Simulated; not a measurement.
# GaP: geometry relaxation

System: GaP (R3m, 2 atoms in the cell).
Method: DFT PBE, scalar-relativistic, plane waves, PAW, no spin polarisation.

The structure derives from an entry of the Crystallography Open Database. It belongs to a series of runs on one base structure; here: film's bulk on the substrate's plane, third vector and atoms relaxed. Figures and captions count atoms from 1; the log counts them from 0 in places.

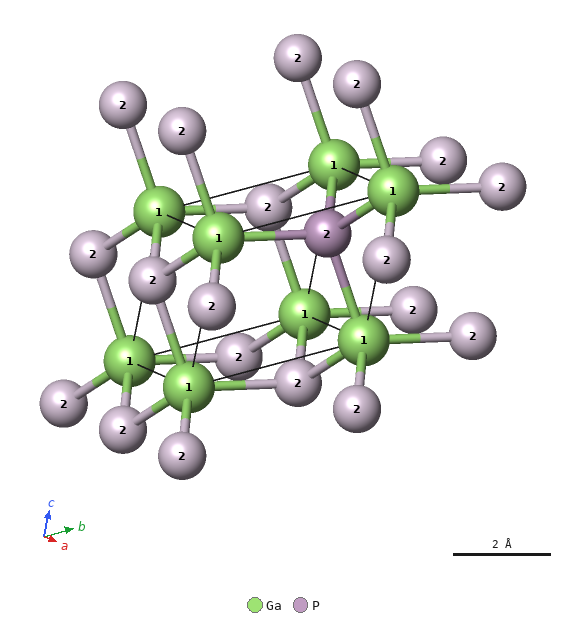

Figure 1. The starting structure (ball-and-stick view of the reduced cell, seen slightly off an axis; neighbours outside the cell are drawn fainter; atoms are numbered from 1 in the order of the input).

## Input file
```yaml
crystal:
  lattice:
    - [3.8677061084, 0.0, 0.0]
    - [-1.9338530542, 3.3495317442, 0.0]
    - [0.0, 2.2330211628, 3.2029938507]
  atoms:
    - { symbol: Ga, position: [0.0, 0.0, 0.0] }
    - { symbol: P, position: [0.75, 0.5, 0.75] }
basis:
  ecutwfc: 420
kpoints:
  mp_grid: { grid: [9, 9, 8] }
hamiltonian:
  xc: pbe
scf:
  occupations: { method: gaussian, width: 0.02 }
output:
  forces: true
  stress: true
  eigenvalues: true
relax:
  adjacent_minimum: "off"
  f_tol: 0.01
  max_steps: 50
  cell: { fix: [a, b, gamma], stress_tol: 0.1 }
```

Hardware: 4 threads of AMD EPYC (Zen 3), 32 GiB of memory available, shared host.

Launched with:
```bash
dft run input.yaml --threads 4 --pin off --max-ram 10240MiB --backend cpu --events-out ev --progress --plain --runs-dir out
```

## The program's output
```
Warning: crystal.symmetry: narrowed to the stabiliser of the k-point mesh — unitary ops 6 → 2; excluded 4 operations that carry a point of the 9×9×8 mesh (shift [0, 0, 0]) off the mesh (the run samples exactly the mesh kpoints.mp_grid names, as under crystal.symmetry.detect: false, and its converged state has the mesh's symmetry, not the crystal's; ε∞, the Born charges and the force constants of a linear response (`dielectric:` by the response, `phonons.method: dfpt`) are averaged over those of the crystal's operations that the state keeps within a tolerance, where `mesh_tensors`, `unaveraged_element` or `gamma_mean_max_change_ev_ang2` stands beside them; a row that `dielectric.field_direction` solves alone is averaged likewise, with nothing beside; a Γ-centred mesh of equal divisions is mapped onto itself by every operation and keeps the whole group, as does a half-shifted one under kpoints.further_shifts: images)
Engine: dft, x86_64-unknown-linux-gnu
Pseudopotentials: kind: paw
Pseudopotential: Ga, paw, valence charge 13, recommended cutoff 420 eV (normal), Ga.paw
Pseudopotential: P, paw, valence charge 5, recommended cutoff 420 eV (normal), P.paw
Functional definition: PBE
  parameter kappa = 0.804
  parameter beta = 0.06672455060314922
  exchange = pbe_x(kappa = kappa, mu = beta*pi^2/3)
  correlation = pbe_c(beta = beta)
Crystal: 2 atoms, lattice volume = 41.495 Å³
Basis set: ecut = 420 eV, 845 PW (Γ), exchange–correlation on 54×54×54 points (8 copies of the dense FFT grid, shifted against one another)
Bands: 13, of which v1, the nominal top of the filled ones, is band 9 counted from 1 (8 counted from 0)
Symmetry: 2 space group operations
k-points: 185 of 648 (time reversal used)
Non-local potential: Ga, projectors of the file, l = 0: 2, l = 1: 2, l = 2: 3, l = 3: 1
Non-local potential: P, projectors of the file, l = 0: 2, l = 1: 2, l = 2: 2
PAW form: soft (Blöchl's): semilocal exchange-correlation on the pseudo side does not see the compensation charge
PAW one-centre angular grid: Ga, 590 points (default); XC on 64 Gauss nodes
PAW one-centre angular grid: P, 110 points (default); XC on 64 Gauss nodes
Initial density: superposition of atomic densities (neutral atoms: chi_scale 0, normalization atom), corrected by the library's trained network
Initial wavefunctions: pseudopotential atomic-orbital guess
Functional: x = pbe(κ = 0.804, μ = 0.2195149727645171), c = pbe(β = 0.06672455060314922)
SCF iter   1: F=—  HF=-4539.556523 eV  |F-HF|=—  |Δ(HF+E_count)|=         —  Δρ=1.59e-3  dr2=1.48e-3  ethr=1.77e-3  ⟨swp⟩=6.5  Hψ=16470  notcnv=0
preconditioner: auto → none  [insulator: Δε(μ)=1.562 eV  Ē_g=15.406 eV  σ=0.020 eV  W_gap=1.00  n_scr=14 (ndim 8)  ℏωp=24.5 eV  f_vac=0.016  D(μ)=0.00/eV (n_scr^D=0)  ε∞_Penn≈3.5]
SCF iter   2: F=—  HF=-4539.555678 eV  |F-HF|=—  |Δ(HF+E_count)|=   8.45e-4  Δρ=1.21e-3  dr2=4.36e-4  ethr=8.22e-6  ⟨swp⟩=2.6  Hψ=6436  notcnv=0
SCF iter   3: F=—  HF=-4539.555507 eV  |F-HF|=—  |Δ(HF+E_count)|=   1.71e-4  Δρ=3.68e-4  dr2=5.15e-5  ethr=2.42e-6  ⟨swp⟩=2.0  Hψ=4715  notcnv=0
SCF iter   4: F=—  HF=-4539.555555 eV  |F-HF|=—  |Δ(HF+E_count)|=   4.76e-5  Δρ=1.07e-4  dr2=3.66e-6  ethr=2.86e-7  ⟨swp⟩=3.0  Hψ=4093  notcnv=0
SCF iter   5: F=—  HF=-4539.555558 eV  |F-HF|=—  |Δ(HF+E_count)|=   3.39e-6  Δρ=3.02e-5  dr2=3.67e-7  ethr=2.03e-8  ⟨swp⟩=2.0  Hψ=4066  notcnv=0
SCF iter   6: F=-4539.555559 eV  HF=-4539.555559 eV  |F-HF|=2.22e-8  |Δ(HF+E_count)|=   3.86e-7  Δρ=9.72e-6  dr2=2.37e-8  ethr=5.56e-10  ⟨swp⟩=7.0  Hψ=12785  notcnv=0
SCF 1 converged in 6 iterations: F = -4539.555559 eV  dr2 = 2.37e-8
  greatest PAW one-centre occupation: 0.994 electrons in one spin orbital (limit 2), on the Ga atom at site 0 (counted from 0), in its partial waves of l = 2
relax step   1: F+E_penalty+E_count = -4539.55555879 eV  Δ(F+E_penalty+E_count) = +0.000e0 eV  max|allowed force component| = 1.061e-1 eV/Å  Δτ_max = 0.0000 Å  P = +0.469 GPa  Ω = 41.495 Å³  fix = [a, b, gamma]  reactions: a +1.000, b +1.499 GPa; gamma -0.288 GPa/rad  (6 SCF iters, dr2 threshold 1.00e-7 eV, accepted)
Crystal: 2 atoms, lattice volume = 41.356 Å³
Initial density: handed on by an earlier stage of this run
Initial wavefunctions: those handed on with the density
iter 1 solved again at ethr=1.94e-7 eV; its pass at ethr=3.10e-3 eV (dr2=3.50e-5 eV) is discarded
SCF iter   1: F=—  HF=-4539.556516 eV  |F-HF|=—  |Δ(HF+E_count)|=         —  Δρ=3.19e-4  dr2=4.86e-5  ethr=1.94e-7  ⟨swp⟩=3.0  Hψ=17724  notcnv=0
preconditioner: auto → none  [insulator: Δε(μ)=1.585 eV  Ē_g=15.414 eV  σ=0.020 eV  W_gap=1.00  n_scr=14 (ndim 8)  ℏωp=24.5 eV  f_vac=0.009  D(μ)=0.00/eV (n_scr^D=0)  ε∞_Penn≈3.5]
SCF iter   2: F=—  HF=-4539.556503 eV  |F-HF|=—  |Δ(HF+E_count)|=   1.33e-5  Δρ=1.16e-4  dr2=4.04e-6  ethr=1.94e-7  ⟨swp⟩=2.6  Hψ=3759  notcnv=0
SCF iter   3: F=—  HF=-4539.556503 eV  |F-HF|=—  |Δ(HF+E_count)|=   4.10e-7  Δρ=3.80e-5  dr2=4.34e-7  ethr=2.24e-8  ⟨swp⟩=2.8  Hψ=4180  notcnv=0
SCF iter   4: F=-4539.556503 eV  HF=-4539.556503 eV  |F-HF|=8.65e-8  |Δ(HF+E_count)|=   1.26e-7  Δρ=1.34e-5  dr2=6.22e-8  ethr=1.11e-9  ⟨swp⟩=7.0  Hψ=12974  notcnv=0
SCF 2 converged in 4 iterations: F = -4539.556503 eV  dr2 = 6.22e-8
relax step   2: F+E_penalty+E_count = -4539.55650323 eV  Δ(F+E_penalty+E_count) = -9.444e-4 eV  max|allowed force component| = 5.346e-2 eV/Å  Δτ_max = 0.0016 Å  P = +0.720 GPa  Ω = 41.356 Å³  energy of the carried Pulay correction = +3.393e-5 eV  fix = [a, b, gamma]  reactions: a +1.024, b +1.529 GPa; gamma -0.292 GPa/rad  (4 SCF iters, dr2 threshold 2.00e-7 eV, accepted)
Crystal: 2 atoms, lattice volume = 41.296 Å³
iter 1 solved again at ethr=6.44e-8 eV; its pass at ethr=3.10e-3 eV (dr2=1.16e-5 eV) is discarded
SCF iter   1: F=—  HF=-4539.556707 eV  |F-HF|=—  |Δ(HF+E_count)|=         —  Δρ=2.11e-4  dr2=1.49e-5  ethr=6.44e-8  ⟨swp⟩=3.0  Hψ=17314  notcnv=0
preconditioner: auto → none  [insulator: Δε(μ)=1.588 eV  Ē_g=15.420 eV  σ=0.020 eV  W_gap=1.00  n_scr=14 (ndim 8)  ℏωp=24.5 eV  f_vac=0.009  D(μ)=0.00/eV (n_scr^D=0)  ε∞_Penn≈3.5]
SCF iter   2: F=—  HF=-4539.556703 eV  |F-HF|=—  |Δ(HF+E_count)|=   3.07e-6  Δρ=8.37e-5  dr2=1.55e-6  ethr=6.44e-8  ⟨swp⟩=3.0  Hψ=4149  notcnv=0
SCF iter   3: F=-4539.556704 eV  HF=-4539.556704 eV  |F-HF|=4.83e-8  |Δ(HF+E_count)|=   3.42e-7  Δρ=2.11e-5  dr2=1.11e-7  ethr=1.11e-9  ⟨swp⟩=7.0  Hψ=12711  notcnv=0
SCF 3 converged in 3 iterations: F = -4539.556704 eV  dr2 = 1.11e-7
relax step   3: F+E_penalty+E_count = -4539.55670387 eV  Δ(F+E_penalty+E_count) = -2.006e-4 eV  max|allowed force component| = 1.288e-2 eV/Å  Δτ_max = 0.0016 Å  P = +0.829 GPa  Ω = 41.296 Å³  energy of the carried Pulay correction = +4.846e-5 eV  fix = [a, b, gamma]  reactions: a +1.010, b +1.506 GPa; gamma -0.286 GPa/rad  (3 SCF iters, dr2 threshold 2.00e-7 eV, accepted)
Crystal: 2 atoms, lattice volume = 41.298 Å³
iter 1 solved again at ethr=7.21e-9 eV; its pass at ethr=3.10e-3 eV (dr2=1.30e-6 eV) is discarded
SCF iter   1: F=—  HF=-4539.556712 eV  |F-HF|=—  |Δ(HF+E_count)|=         —  Δρ=8.59e-5  dr2=1.34e-6  ethr=7.21e-9  ⟨swp⟩=3.1  Hψ=15707  notcnv=0
preconditioner: auto → none  [insulator: Δε(μ)=1.584 eV  Ē_g=15.420 eV  σ=0.020 eV  W_gap=1.00  n_scr=14 (ndim 8)  ℏωp=24.5 eV  f_vac=0.010  D(μ)=0.00/eV (n_scr^D=0)  ε∞_Penn≈3.5]
SCF iter   2: F=—  HF=-4539.556712 eV  |F-HF|=—  |Δ(HF+E_count)|=   7.33e-8  Δρ=3.93e-5  dr2=2.61e-7  ethr=7.21e-9  ⟨swp⟩=1.0  Hψ=2476  notcnv=0
SCF iter   3: F=-4539.556712 eV  HF=-4539.556712 eV  |F-HF|=7.06e-9  |Δ(HF+E_count)|=   8.38e-8  Δρ=4.90e-6  dr2=8.59e-9  ethr=5.76e-11  ⟨swp⟩=5.0  Hψ=13777  notcnv=0
SCF 4 converged in 3 iterations: F = -4539.556712 eV  dr2 = 8.59e-9
relax step   4: F+E_penalty+E_count = -4539.55671237 eV  Δ(F+E_penalty+E_count) = -8.500e-6 eV  max|allowed force component| = 2.918e-4 eV/Å  Δτ_max = 0.0007 Å  P = +0.823 GPa  Ω = 41.298 Å³  energy of the carried Pulay correction = +4.797e-5 eV  fix = [a, b, gamma]  reactions: a +0.991, b +1.478 GPa; gamma -0.281 GPa/rad  (3 SCF iters, dr2 threshold 1.04e-8 eV, accepted)
Initial wavefunctions: pseudopotential atomic-orbital guess (no wavefunctions were taken with the density)
iter 1 solved again at ethr=1.18e-6 eV; its pass at ethr=3.10e-3 eV (dr2=2.13e-4 eV) is discarded
SCF iter   1: F=—  HF=-4539.556666 eV  |F-HF|=—  |Δ(HF+E_count)|=         —  Δρ=9.75e-6  dr2=1.98e-8  ethr=1.18e-6  ⟨swp⟩=3.0  Hψ=21963  notcnv=0
eigensolver tolerance schedule: the retry pair's looser diagonalisation over-reported the residual by 10764.79 of it (diagonalisation noise at an unbounded share of the residual, at the tolerance the schedule requests for it); recorded, not acted on — ethr = c·dr2/N_el stays at c = 1.0e-1
preconditioner: auto → none  [insulator: Δε(μ)=1.584 eV  Ē_g=15.419 eV  σ=0.020 eV  W_gap=1.00  n_scr=14 (ndim 8)  ℏωp=24.5 eV  f_vac=0.009  D(μ)=0.00/eV (n_scr^D=0)  ε∞_Penn≈3.5]
SCF iter   2: F=—  HF=-4539.556666 eV  |F-HF|=—  |Δ(HF+E_count)|=   2.84e-7  Δρ=3.78e-6  dr2=1.90e-9  ethr=1.10e-10  ⟨swp⟩=3.9  Hψ=6093  notcnv=0
SCF iter   3: F=—  HF=-4539.556666 eV  |F-HF|=—  |Δ(HF+E_count)|=   3.49e-9  Δρ=2.56e-6  dr2=1.92e-9  ethr=1.05e-11  ⟨swp⟩=2.0  Hψ=4202  notcnv=0
SCF iter   4: F=-4539.556666 eV  HF=-4539.556666 eV  |F-HF|=2.46e-11  |Δ(HF+E_count)|=  7.82e-10  Δρ=3.94e-7  dr2=2.16e-11  ethr=1.00e-12  ⟨swp⟩=4.7  Hψ=12764  notcnv=0
SCF 5 converged in 4 iterations: F = -4539.556666 eV  dr2 = 2.16e-11
relax step   5: F+E_penalty+E_count = -4539.55666559 eV  Δ(F+E_penalty+E_count) = +4.678e-5 eV  max|allowed force component| = 3.096e-4 eV/Å  Δτ_max = 0.0000 Å  P = +0.823 GPa  Ω = 41.298 Å³  fix = [a, b, gamma]  reactions: a +0.992, b +1.478 GPa; gamma -0.281 GPa/rad  stress off target by 7.34e-4 GPa on what of the cell is left free  SCF on the basis re-selected at this cell (its energy is not comparable with the rows above)  (4 SCF iters)
```

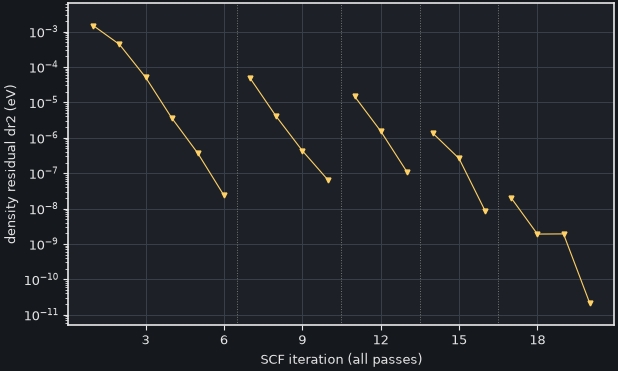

Figure 2. Convergence of the self-consistent field: density residual dr2 against the SCF iteration. The dotted lines part the SCF passes of the relaxation: geometry steps, rejected trials and re-solves on a re-selected basis. The 5 passes take 3 to 6 iterations each, 20 in all.

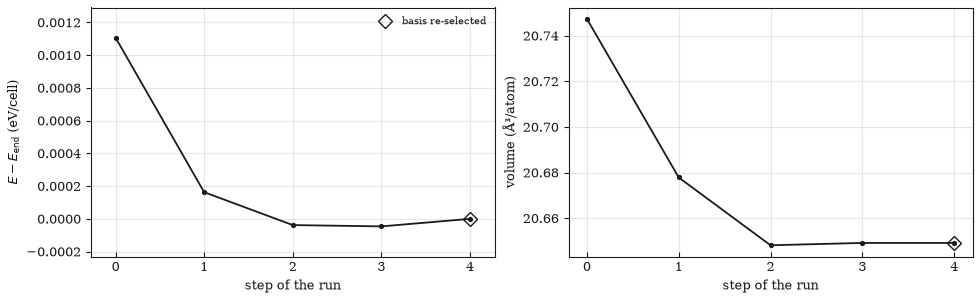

Figure 3. Progress of the relaxation, step by step (the first geometry is step 0 here and step 1 in the log). The atoms keep their places relative to the cell (all moves are under 0.005 Å). Cell: a = b stay at 3.868 Å, c 3.905 → 3.892 Å (−0.3 %), α 60.3° → 60.2°. Volume −0.5 %. Among the contacts that change: Ga1–P2 2.402 → 2.383 Å. The space group stays R3m (No. 160). The energy falls by 1.2 meV per cell of the calculation in 3 geometry steps. Largest force component: 0.11 eV/Å at the start, 0.00031 eV/Å at the end. Pressure: 0.47 GPa at the start and 0.82 GPa at the end. A last SCF at the same geometry on a re-selected plane-wave basis shifts the energy by +0.0 meV per cell of the calculation. (Atoms are counted from 1 in the order of the input.)

```
basis re-selected at this cell: Δ(F+E_penalty+E_count) = +4.678e-5 eV, ΔP = -0.000 GPa vs the last step (what re-selecting the basis moved, of the pressure what is left beyond the Pulay correction that the steps carried, after the strain that the cell walked since its last selection, with what the two solves' SCF thresholds leave and, on support functions, any second-order correction that the steps lacked; it is no measure of the basis error at this ecutwfc). This SCF's stress stands 7.34e-4 GPa from its target on what of the cell is left free (relax.cell.stress_tol is 1.00e-1 GPa) and its largest allowed force component is 3.10e-4 eV/Å (relax.f_tol is 1.00e-2 eV/Å): within both
SCF converged after 4 iterations
Free energy (F): -4539.556666 eV
Harris-Foulkes:  -4539.556666 eV  (|F-HF|=2.46e-11)
Internal energy: -4539.556666 eV  (E = F + TS)
E sigma→0 (E₀):  -4539.556666 eV
Fermi energy:    7.650203 eV
--- Per-component energies (eV) ---
  E_band       = -61.885260
  E_kinetic    = 185.685556
  E_local      = -2213.824726  (includes V_loc(G=0)·N_el)
  E_nonlocal   = 458.825354
  E_hartree    = 1022.632581
  E_xc         = -130.467373
  E_vxc        = -118.616439  (∫ρ·V_xc dr)
  E_paw        = -2558.484226  (= ΣΔE_a)
  E_vpaw       = -419.220213  (= ΣTr[D̂ρ^β])
  E_aug_tail   = -0.000098  (compensation charges beyond the density's cutoff)
  E_ewald      = -1303.923734
  E_smearing   = -0.000000  (= −TS)
  E_closure    = -0.000000  (closes the sum)
  Σ components = -4539.556666   (vs F -4539.556666, Δ=0.00e0)
--- Forces (eV/Å), atoms counted from 1 ---
  atom   1  Ga     0.00000000    -0.00000062     0.00030843
  atom   2  P     -0.00000000     0.00000060    -0.00031068
  max |Σ_I F_I| component: 2.25e-6 eV/Å
--- Stress (GPa, compression-positive) ---
        1.239388       0.000000       0.000000
        0.000000       1.229780       0.000218
        0.000000       0.000218      -0.000722
  P = ⅓ Tr σ = 0.8228 GPa (8.228 kbar)
--- Band table (eV; the first three rows and the last of 185) ---
  k-point 0: bands = ["-7.6638", "-7.6636", "-7.6632", "-7.5699", "-7.5698", "-5.5085", "6.7879", "6.8580", "6.8582", "8.4942", "10.6588", "10.7611", "10.7625"]
  k-point 1: bands = ["-7.6753", "-7.6595", "-7.6593", "-7.5699", "-7.5698", "-5.3146", "5.1525", "6.6415", "6.6419", "9.2303", "11.0937", "11.0950", "11.1842"]
  k-point 2: bands = ["-7.7023", "-7.6503", "-7.6502", "-7.5687", "-7.5686", "-4.7659", "2.9537", "6.2290", "6.2297", "9.0008", "11.5896", "11.5904", "13.0342"]
  k-point 184: bands = ["-7.7552", "-7.6277", "-7.6080", "-7.5835", "-7.5618", "-2.6014", "0.4071", "3.2086", "3.7510", "11.3230", "11.7714", "12.6443", "13.3707"]
--- Relaxed structure (4 steps of the walk, 4 accepted, 1 SCFs on fresh bases) ---
  F+E_penalty+E_count = -4539.55666559 eV   max|allowed force component| = 3.096e-4 eV/Å   (the final SCF, on the basis selected at the relaxed cell)
  cell:  # Å, volume = 41.2984 Å³
    - [3.8677061083730666, -2.736236559958416e-16, 5.8295054792736743e-33]
    - [-1.9338530541865335, 3.3495317268281655, 0.00034136677331460545]
    - [-1.5797669144584873e-16, 2.2333475836156773, 3.1880595200250035]
  atoms:
    - { symbol: Ga, position: [-0.0004124517240503247, -0.0008249034481006495, 0.0012344960550667373] }
    - { symbol: P, position: [0.7504124517240505, 0.5008249034481008, 0.7487655039449334] }
```

## Trajectory as extended XYZ (Å, eV, eV/Å), 5 frames, from step=1 to step=5
```
2
Lattice="3.8677 0.0000 0.0000 -1.9339 3.3495 0.0000 0.0000 2.2330 3.2030" Properties=species:S:1:pos:R:3:forces:R:3 step=1 energy=-4539.55556 pressure_GPa=0.47
Ga    0.0000    0.0000    0.0000    0.0000   0.0007   0.1061
P     1.9339    3.3495    2.4022    0.0000  -0.0007  -0.1061
2
Lattice="3.8677 0.0000 0.0000 -1.9339 3.3495 0.0003 0.0000 2.2333 3.1925" Properties=species:S:1:pos:R:3:forces:R:3 step=2 energy=-4539.55650 pressure_GPa=0.72
Ga    0.0000    0.0000    0.0016    0.0000   0.0007   0.0534
P     1.9339    3.3498    2.3929    0.0000  -0.0007  -0.0535
2
Lattice="3.8677 0.0000 0.0000 -1.9339 3.3495 0.0004 0.0000 2.2334 3.1879" Properties=species:S:1:pos:R:3:forces:R:3 step=3 energy=-4539.55670 pressure_GPa=0.83
Ga    0.0000    0.0000    0.0032    0.0000   0.0002   0.0128
P     1.9339    3.3498    2.3879    0.0000  -0.0002  -0.0130
2
Lattice="3.8677 0.0000 0.0000 -1.9339 3.3495 0.0003 0.0000 2.2333 3.1881" Properties=species:S:1:pos:R:3:forces:R:3 step=4 energy=-4539.55671 pressure_GPa=0.82
Ga    0.0000    0.0000    0.0039    0.0000   0.0000   0.0003
P     1.9339    3.3498    2.3873    0.0000   0.0000  -0.0003
2
Lattice="3.8677 0.0000 0.0000 -1.9339 3.3495 0.0003 0.0000 2.2333 3.1881" Properties=species:S:1:pos:R:3:forces:R:3 step=5 energy=-4539.55667 pressure_GPa=0.82
Ga    0.0000    0.0000    0.0039    0.0000   0.0000   0.0003
P     1.9339    3.3498    2.3873    0.0000   0.0000  -0.0003
```

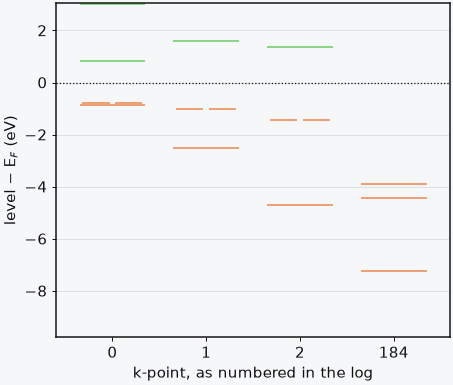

Figure 4. Kohn–Sham levels near the Fermi level (dotted) at the few k-points that the log prints; levels within 0.02 eV of each other stand side by side. Among these points the highest filled and lowest empty levels are 1.64 eV apart; the gap on the full mesh, 1.58 eV, has an edge at a point that isn't printed.

## Results in brief

- outcome: converged
- space group (tolerance 0.01 Å): R3m (160)
- electrons treated: 18
- free energy: −4539.5567 eV
- Fermi energy: 7.650 eV
- gap on the k-point mesh: 1.58 eV
- pressure: 0.82 GPa
- final volume: 41.30 Å³
- largest force (length of the vector) at the end: under 0.001 eV/Å
- final cell: a = 3.868 Å, b = 3.868 Å, c = 3.893 Å, α = 60.20°, β = 90.00°, γ = 120.00°
- wall time: 15 s (CPU time 57 s)
- peak memory: 0.51 GiB

## Notes

The program warns: the k-point mesh lowers the symmetry that the run can use.
